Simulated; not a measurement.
# Phonons of Li₂HfN₂

Li₂HfN₂ in the trigonal space group P3̄m1, a = 3.199 Å and c = 5.335 Å. The phonons were computed with LDA from force constants that density-functional perturbation theory gave on 3 × 3 × 2 wavevectors (a plane-wave cutoff of 420 eV and 9 × 9 × 6 k-points), at the computed lattice constants. The density of states is smoothed a little.

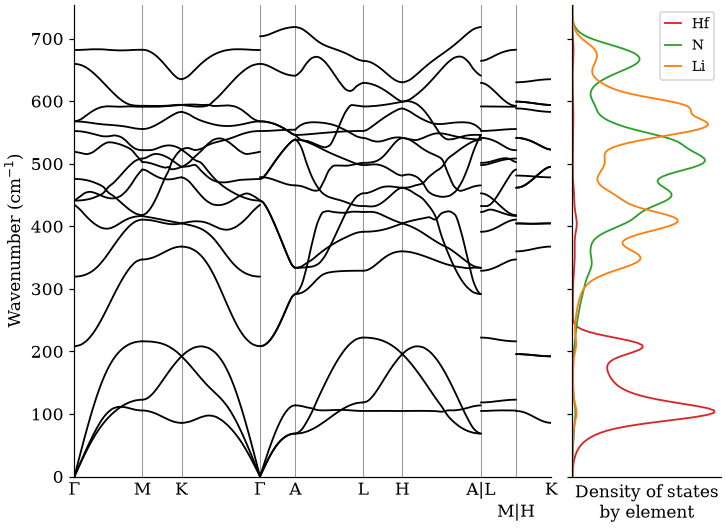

## Questions

1. How many atoms does the primitive cell hold, judging by the number of branches?
2. What is the highest frequency on the path, in cm⁻¹ and in meV?
3. Which of the acoustic branches coincide along a line from Γ?
4. What do the slopes of the acoustic branches at Γ tell?

## Answers

1. Five: there are 15 branches, three for each atom.
2. 718 cm⁻¹, which is 89.1 meV.
3. Along Γ–A, for example, the two lowest branches coincide: they are the transverse acoustic pair, which reaches 68.6 cm⁻¹ at A.
4. Next to Γ, towards M, the slopes of the three acoustic branches are 3.9, 4.1 and 7.0 km/s; these are the speeds of sound in that direction.

The LO–TO splitting is included. It puts the highest mode at Γ, approached from A, at 704 cm⁻¹; without it all modes there would lie at 660 cm⁻¹ or below. The splitting depends on the direction from which Γ is reached, so some branches jump there.

The run says nothing on whether this crystal structure is the stable one.

Cost of the run (DFPT phonons, LDA, Li2HfN2, 5 atoms, k-mesh 9×9×6, cutoff 420 eV, q-mesh 3×3×2): 3.6 min of wall time on 2 threads of AMD EPYC 9R45 (Zen 5), shared host.
